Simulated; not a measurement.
# Electron bands of BiTeI

BiTeI in the trigonal space group P3m1, with a = 4.396 Å and c = 7.223 Å. The bands below were calculated with the LDA functional (a plane-wave cutoff of 294 eV and 9 × 9 × 4 k-points). Dots are the computed points. Zero is the top of the valence band.

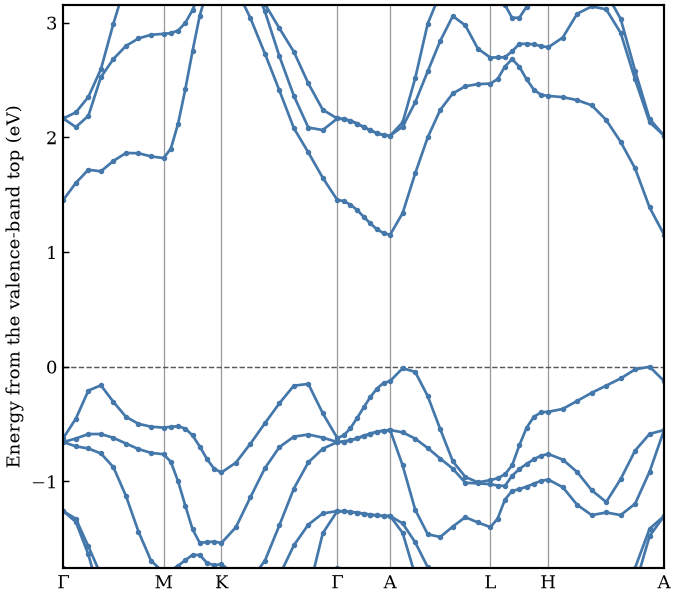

## Read from the plot

1. Where on the path does the valence band peak?
2. Where does the lowest empty state lie?
3. Is the gap on this path direct, and how large is it?

## Answers

1. Between A and H (about 12 % of the way from A). Another maximum, between A and L (about 13 % of the way from A), lies only 13 meV lower.
2. At A.
3. Indirect, 1.15 eV; the smallest vertical gap is 1.28 eV.

Gaps from LDA tend to fall short of measured ones, often by a third or more. The run leaves out spin–orbit coupling, which for Bi and I splits and shifts bands noticeably.

Wall times of the underlying runs (LDA, BiTeI, 3 atoms, k-mesh 9×9×4, cutoff 294 eV), all on 4 threads of Arm Neoverse V1, shared host:

| run | dense mesh | wall time |
| --- | --- | --- |
| SCF | – | 3.5 s |
| SCF, dense-mesh levels and bands, from a saved state | 12×12×8 | 11 s |
